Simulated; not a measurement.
# CH₂Al (doublet): the correlation ladder, cc-pVDZ

Aim: climb from Hartree-Fock through coupled cluster and multireference methods for CH₂Al (doublet) at one geometry and basis, and see what each rung misses.

Method: cc-pVDZ, core rule «outside noble gas», up to 6 orbitals frozen; program: unnamed code, Gaussian basis.

The runs, in order: UHF; CCSD(T) on ROHF; CCSD(T) on UHF; BCCD(T) on ROHF; CISD; CCSDT(Q) on ROHF; CCSDT(Q) on UHF; CCSDTQ on ROHF; CASSCF and MRCISD+Q, 9 electrons in 10 orbitals; CASSCF and NEVPT2, 9 electrons in 10 orbitals.

7 further runs of the same task are left out: 2 for a known fault of the program, 5 set aside as unsound or not needed.

## (1) The system

The geometry is a PBE0/def2-TZVP stationary point (not a proven minimum).

4 atoms, charge 0, spin multiplicity 2.

Atoms are counted from 1 here; the program's logs count them from 0.

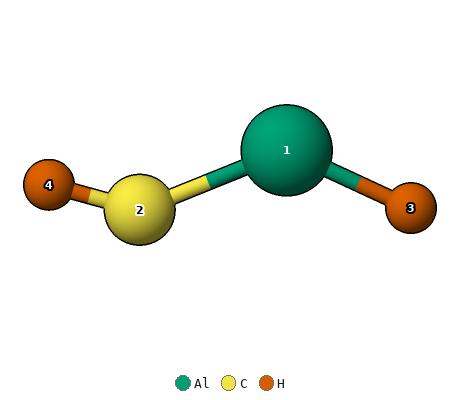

The geometry (aluminium teal, carbon yellow, hydrogen orange); atoms are numbered from 1 in the order of the file.

In the tables R marks a restricted open-shell determinant and U an unrestricted one; 'valence' is the active space of 9 electrons in 10 orbitals; energies count from the table's Hartree-Fock row.

## (2) UHF

in.yaml reads:

```yaml
crystal:
  periodic: [false, false, false]
  atoms:
    - {symbol: Al, position_ang: [0.000000, -0.107766, 0.567543]}
    - {symbol: C, position_ang: [0.000000, 0.196499, -1.243154]}
    - {symbol: H, position_ang: [0.000000, 0.856616, 1.824835]}
    - {symbol: H, position_ang: [0.000000, -0.313339, -2.203862]}
basis:
  gaussian: {orbitals: cc-pVDZ}
magnetization: {spin_polarized: true, initial_magnetization: 1}
hamiltonian: {xc: hf}
output: {orbitals: {seedname: orbitals}}
```

Run with:

```bash
$ dft run in.yaml --threads 1 --pin off --events-out ev --progress --plain --max-ram 4096MiB --backend cpu
```

The program printed:

```text
Functional definition: HF
  name "HF"
  cite "Fock, Z. Phys. 61, 126 (1930) doi:10.1007/BF01340294"
  parent pbe
  exchange = exact_x
  correlation = 0
401 factors; integrals over basis functions are off by at most 1.0e-3 eV
mean field evaluation 1: about -7638.6009 eV, gradient 1.6e1 eV
mean field evaluation 2: about -7638.6022 eV, gradient 1.6e1 eV
mean field evaluation 4: about -7640.7638 eV, gradient 1.9e0 eV
mean field evaluation 8: about -7640.7798 eV, gradient 4.6e-1 eV
mean field evaluation 16: about -7640.0550 eV, gradient 1.3e1 eV
mean field evaluation 32: about -7641.7578 eV, gradient 6.8e-1 eV
mean field evaluation 64: about -7633.5683 eV, gradient 1.1e1 eV
mean field evaluation 96: about -7640.8689 eV, gradient 3.2e0 eV
mean field evaluation 128: about -7629.3193 eV, gradient 1.1e1 eV
mean field -7641.82730972 eV, -280.8319738156 hartree, gradient 2.8e-5 eV, S^2 1.569810; 4 other end points of the search recorded, 0 dependent functions left out
reference -7641.82730972 eV, -280.8319738156 hartree; 11, 10 occupied and 31, 32 virtual orbitals, 401 factors
Total energy: -7641.82730972 eV, -280.8319738156 hartree
```

It took 0.63 s on 1 thread of AMD EPYC 7R13, shared host.

From the report: ⟨S²⟩ of the determinant 1.570 (pure doublet: 0.75). The determinant is far from a pure spin state, so its energy mixes those of several spin states (harmless only where they are near-degenerate, as at dissociation).

## (3) CCSD(T) on ROHF

in.yaml: that of step 2 with these lines changed.

```diff
@@ -9,4 +9,4 @@
   gaussian: {orbitals: cc-pVDZ}
-magnetization: {spin_polarized: true, initial_magnetization: 1}
-hamiltonian: {xc: hf}
-output: {orbitals: {seedname: orbitals}}
+magnetization: {spin_polarized: false, initial_magnetization: 1}
+correlation: {method: ccsd_t, electrons: outside_noble_gas}
+output: {forces: true}
```

The command is unchanged.

The program printed, shortened:

```text
Functional definition: HF
  name "HF"
  cite "Fock, Z. Phys. 61, 126 (1930) doi:10.1007/BF01340294"
  parent pbe
[...]
401 factors; integrals over basis functions are off by at most 1.0e-3 eV
[...]
mean field -7640.72215084 eV, -280.7913599758 hartree, gradient 2.4e-6 eV, S^2 0.750000; 11 other end points of the search recorded, 0 dependent functions left out
[...]
determinant -7640.72215084 eV, -280.7913599758 hartree, with singles and doubles -7646.59034670 eV, -281.0070121962 hartree
determinant -7640.04094813 eV, -280.7663262382 hartree, with singles and doubles -7645.82879965 eV, -280.9790258583 hartree
determinant -7639.10706606 eV, -280.7320067050 hartree, with singles and doubles -7644.11219771 eV, -280.9159419004 hartree
determinant -7640.42507517 eV, -280.7804426465 hartree, with singles and doubles -7646.58568212 eV, -281.0068407760 hartree
[...]
6 core orbitals not correlated: weight in the atoms' cores, before any rotation towards them, 1.000 or more for the frozen orbitals, at most 0.000 for the correlated occupied ones
reference -7640.72215084 eV, -280.7913599758 hartree; 5, 4 occupied and 31, 32 virtual orbitals, 401 factors
second order -4.93085692 eV of doubles, -0.05582200 eV of singles
cycle   1  -5.87623336 eV  change    3.5e-6 eV  update   3.3e-6
[...]
cycle   5  -5.87623284 eV  change    3.1e-7 eV  update   2.0e-7
perturbative correction -0.27572027 eV, -0.0101325331 hartree
[...]
Total energy: -7646.87410395 eV, -281.0174400827 hartree
Atom 0 at     0.000000    -0.107766     0.567543 Å, force     0.000000    -0.076091     0.511432 eV/Å
Atom 1 at     0.000000     0.196499    -1.243154 Å, force    -0.000000     0.393021    -0.038847 eV/Å
Atom 2 at     0.000000     0.856616     1.824835 Å, force     0.000000    -0.008375     0.040709 eV/Å
Atom 3 at     0.000000    -0.313339    -2.203862 Å, force     0.000000    -0.308555    -0.513294 eV/Å
Dipole moment:     0.000000    -0.167949     0.141511 e Å
```

Wall time 4.7 s (1 thread of AMD EPYC 7R13, shared host).

From the report: correlation -6.1520 eV; T1 0.043; largest double amplitude 0.21.

## (4) CCSD(T) on UHF

in.yaml: that of step 3 with these lines changed.

```diff
@@ -9,3 +9,3 @@
   gaussian: {orbitals: cc-pVDZ}
-magnetization: {spin_polarized: false, initial_magnetization: 1}
+magnetization: {spin_polarized: true, initial_magnetization: 1}
 correlation: {method: ccsd_t, electrons: outside_noble_gas}
```

Launched as before.

The program printed, shortened:

```text
Functional definition: HF
  name "HF"
  cite "Fock, Z. Phys. 61, 126 (1930) doi:10.1007/BF01340294"
  parent pbe
[...]
401 factors; integrals over basis functions are off by at most 1.0e-3 eV
[...]
mean field -7641.82730972 eV, -280.8319738156 hartree, gradient 2.9e-6 eV, S^2 1.569810; 16 other end points of the search recorded, 0 dependent functions left out
determinant -7641.82730972 eV, -280.8319738156 hartree, with singles and doubles -7646.57161952 eV, -281.0063239850 hartree
determinant -7641.30339227 eV, -280.8127202045 hartree, with singles and doubles -7646.39666346 eV, -280.9998944683 hartree
determinant -7640.54488149 eV, -280.7848454473 hartree, with singles and doubles -7645.10402556 eV, -280.9523909015 hartree
determinant -7640.41495946 eV, -280.7800709010 hartree, with singles and doubles -7645.79592729 eV, -280.9778178213 hartree
[...]
6 core orbitals not correlated: weight in the atoms' cores, before any rotation towards them, 1.000 or more for the frozen orbitals, at most 0.000 for the correlated occupied ones
reference -7641.82730972 eV, -280.8319738156 hartree; 5, 4 occupied and 31, 32 virtual orbitals, 401 factors
second order -3.68854524 eV of doubles, -0.00000000 eV of singles
cycle   1  -4.78931327 eV  change   -2.5e-6 eV  update   4.6e-6
[...]
cycle   5  -4.78931778 eV  change    8.2e-8 eV  update   6.2e-7
perturbative correction -0.19125138 eV, -0.0070283586 hartree
[...]
Total energy: -7646.80787888 eV, -281.0150063562 hartree
Atom 0 at     0.000000    -0.107766     0.567543 Å, force     0.000000    -0.017321     0.422132 eV/Å
Atom 1 at     0.000000     0.196499    -1.243154 Å, force     0.000000     0.352509     0.026783 eV/Å
Atom 2 at     0.000000     0.856616     1.824835 Å, force    -0.000000    -0.034086     0.045216 eV/Å
Atom 3 at     0.000000    -0.313339    -2.203862 Å, force     0.000000    -0.301102    -0.494130 eV/Å
Dipole moment:    -0.000000    -0.175447     0.161240 e Å
```

Wall time 6.5 s (1 thread of AMD EPYC 7R13, shared host).

From the report: ⟨S²⟩ of the determinant 1.570 (pure doublet: 0.75); correlation -4.9806 eV; T1 0.078; largest double amplitude 0.17. The determinant is far from a pure spin state, so its energy mixes those of several spin states (harmless only where they are near-degenerate, as at dissociation).

## (5) BCCD(T) on ROHF

in.yaml: that of step 4 with these lines changed.

```diff
@@ -9,4 +9,3 @@
   gaussian: {orbitals: cc-pVDZ}
-magnetization: {spin_polarized: true, initial_magnetization: 1}
-correlation: {method: ccsd_t, electrons: outside_noble_gas}
-output: {forces: true}
+magnetization: {spin_polarized: false, initial_magnetization: 1}
+correlation: {method: bccd_t, electrons: outside_noble_gas}
```

The command is unchanged.

The program printed, shortened:

```text
Functional definition: HF
  name "HF"
  cite "Fock, Z. Phys. 61, 126 (1930) doi:10.1007/BF01340294"
  parent pbe
[...]
401 factors; integrals over basis functions are off by at most 1.0e-3 eV
[...]
mean field -7640.72215084 eV, -280.7913599758 hartree, gradient 2.4e-6 eV, S^2 0.750000; 11 other end points of the search recorded, 0 dependent functions left out
[...]
determinant -7640.72215084 eV, -280.7913599758 hartree, with singles and doubles -7646.59034670 eV, -281.0070121962 hartree
determinant -7640.04094813 eV, -280.7663262382 hartree, with singles and doubles -7645.82879965 eV, -280.9790258583 hartree
determinant -7639.10706606 eV, -280.7320067050 hartree, with singles and doubles -7644.11219771 eV, -280.9159419004 hartree
determinant -7640.42507517 eV, -280.7804426465 hartree, with singles and doubles -7646.58568212 eV, -281.0068407760 hartree
determinant -7640.42507517 eV, -280.7804426465 hartree, with singles and doubles -7646.59182672 eV, -281.0070665857 hartree
determinant -7640.72215084 eV, -280.7913599758 hartree, with singles and doubles -7646.59838774 eV, -281.0073076988 hartree
unrestricted determinant -7641.82730972 eV, -280.8319738156 hartree, S^2 1.5698
6 core orbitals not correlated: weight in the atoms' cores, before any rotation towards them, 1.000 or more for the frozen orbitals, at most 0.000 for the correlated occupied ones
reference -7640.72215084 eV, -280.7913599758 hartree; 5, 4 occupied and 31, 32 virtual orbitals, 401 factors
second order -4.93085692 eV of doubles, -0.05582200 eV of singles
cycle   1  -5.85359289 eV  change    2.3e-2 eV  update   2.0e-2
[...]
cycle  16  -5.87577225 eV  change    2.9e-6 eV  update   5.2e-6
perturbative correction -0.25998795 eV, -0.0095543808 hartree
Total energy: -7646.85791104 eV, -281.0168450042 hartree
```

Wall time 4.1 s (1 thread of AMD EPYC 7R13, shared host).

From the report: correlation -6.1358 eV; largest double amplitude 0.19.

## (6) CISD

in.yaml: that of step 5 with these lines changed.

```diff
@@ -10,2 +10,2 @@
 magnetization: {spin_polarized: false, initial_magnetization: 1}
-correlation: {method: bccd_t, electrons: outside_noble_gas}
+correlation: {active_space: {ras: {orbitals: [4, 1, 31], electrons: 9, max_holes: 2, max_particles: 2}, fixed_orbitals: true}}
```

Launched as before.

The program printed:

```text
Functional definition: HF
  name "HF"
  cite "Fock, Z. Phys. 61, 126 (1930) doi:10.1007/BF01340294"
  parent pbe
  exchange = exact_x
  correlation = 0
401 factors; integrals over basis functions are off by at most 1.0e-3 eV
mean field evaluation 1: about -7638.6459 eV, gradient 2.1e1 eV
mean field evaluation 2: about -7638.6471 eV, gradient 2.1e1 eV
mean field evaluation 4: about -7640.5733 eV, gradient 3.2e0 eV
mean field evaluation 8: about -7640.7209 eV, gradient 2.3e-1 eV
mean field evaluation 16: about -7640.4850 eV, gradient 2.7e0 eV
mean field evaluation 32: about -7637.2106 eV, gradient 1.5e1 eV
mean field evaluation 64: about -7640.0409 eV, gradient 6.3e-2 eV
mean field -7640.72215084 eV, -280.7913599758 hartree, gradient 2.4e-6 eV, S^2 0.750000; 11 other end points of the search recorded, 0 dependent functions left out
reference -7640.72215084 eV, -280.7913599758 hartree; 11, 10 occupied and 31, 32 virtual orbitals, 401 factors
state -7646.10078848 eV, -280.9890212634 hartree
Total energy: -7646.10078848 eV, -280.9890212634 hartree
```

It took 1.4 s on 1 thread of AMD EPYC 7R13, shared host.

From the report: 22,754 determinants.

## (7) CCSDT(Q) on ROHF

in.yaml: that of step 6 with these lines changed.

```diff
@@ -10,2 +10,2 @@
 magnetization: {spin_polarized: false, initial_magnetization: 1}
-correlation: {active_space: {ras: {orbitals: [4, 1, 31], electrons: 9, max_holes: 2, max_particles: 2}, fixed_orbitals: true}}
+correlation: {method: ccsdt_q, electrons: outside_noble_gas}
```

Same command.

The program printed, shortened:

```text
Functional definition: HF
  name "HF"
  cite "Fock, Z. Phys. 61, 126 (1930) doi:10.1007/BF01340294"
  parent pbe
[...]
770 factors; integrals over basis functions are off by at most 1.8e-7 eV
[...]
mean field -7640.72220452 eV, -280.7913619485 hartree, gradient 2.5e-6 eV, S^2 0.750000; 11 other end points of the search recorded, 0 dependent functions left out
[...]
determinant -7640.72220452 eV, -280.7913619485 hartree, with singles and doubles -7646.59040385 eV, -281.0070142963 hartree
determinant -7640.04100636 eV, -280.7663283778 hartree, with singles and doubles -7645.82885753 eV, -280.9790279853 hartree
determinant -7639.10713381 eV, -280.7320091947 hartree, with singles and doubles -7644.11226976 eV, -280.9159445482 hartree
determinant -7640.42512689 eV, -280.7804445470 hartree, with singles and doubles -7646.58573966 eV, -281.0068428906 hartree
determinant -7640.42512689 eV, -280.7804445470 hartree, with singles and doubles -7646.59188354 eV, -281.0070686740 hartree
determinant -7640.72220452 eV, -280.7913619485 hartree, with singles and doubles -7646.59844376 eV, -281.0073097577 hartree
unrestricted determinant -7641.82737092 eV, -280.8319760647 hartree, S^2 1.5698
6 core orbitals not correlated: weight in the atoms' cores, before any rotation towards them, 1.000 or more for the frozen orbitals, at most 0.000 for the correlated occupied ones
reference -7640.72220452 eV, -280.7913619485 hartree; 5, 4 occupied and 31, 32 virtual orbitals, 770 factors
second order -4.93089199 eV of doubles, -0.05582177 eV of singles
cycle   1  -5.46900379 eV  change   -4.8e-1 eV  update   1.1e-1
[...]
cycle  27  -6.19662029 eV  change   -4.0e-7 eV  update   8.3e-7
perturbative correction -0.02789713 eV, -0.0010252005 hartree
Total energy: -7646.94672193 eV, -281.0201087444 hartree
```

Run time: 18 s. Hardware: 1 thread of AMD EPYC 7R13, shared host; peak memory 0.32 GiB.

From the report: correlation -6.2245 eV; T1 0.040; largest double amplitude 0.25.

(Part 1 of 2 ends here.)
